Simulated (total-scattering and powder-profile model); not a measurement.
# Reading crystallite size from peak widths: Ni₃Bi₂S₂

Ni₃Bi₂S₂ (space group R3̄m, No. 166), with a = 5.819 Å and c = 13.252 Å (computed by DFT). The lines were simulated for Cu Kα₁ radiation with everything equal but the crystallites: large ones, ones of 100 nm and 20 nm, and ones with a microstrain of 0.4 %. The left panel shows the shape that the simulation gives one line, without its neighbours; the right one shows the widths of all lines.

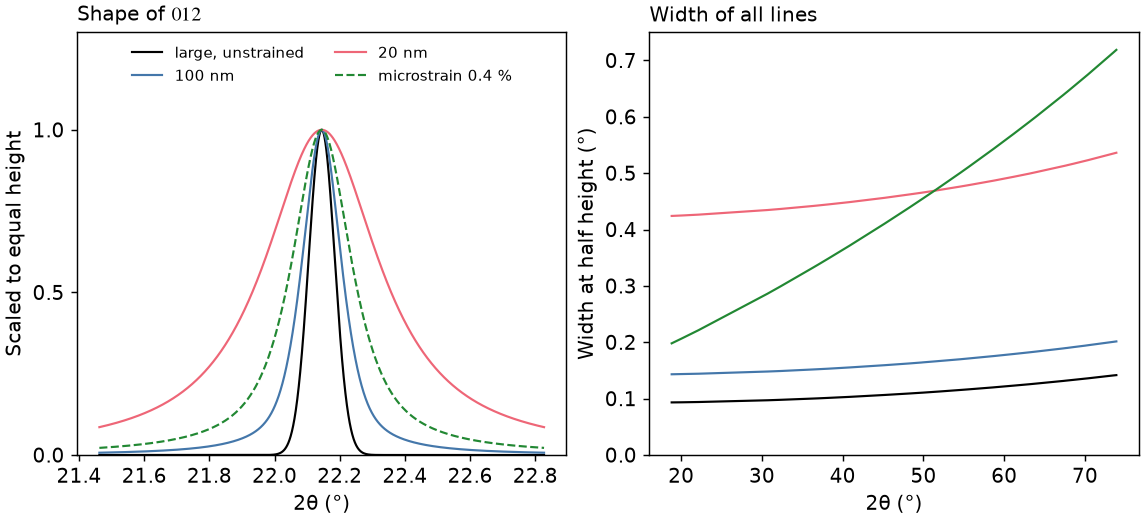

(012) at 22.1° is 0.094° wide for large, unstrained crystallites, which is the instrument's share, and 0.426° for crystallites of 20 nm. Scherrer's formula D = 0.9λ/(β cos θ), with the difference of 0.332° as β, gives 24 nm against the 20 nm put in; the two widths don't simply add, since the instrument's part is Gaussian and that of the size Lorentzian. Microstrain, a spread of the lattice constants, broadens lines by 4ε tan θ and so acts most at high angles (0.198° to 0.719° wide over this range at 0.4 %), while the size broadens them by 1/cos θ, nearly evenly at low angles. That difference tells the two apart. Whether Ni₃Bi₂S₂ takes this structure at room conditions isn't tested here.
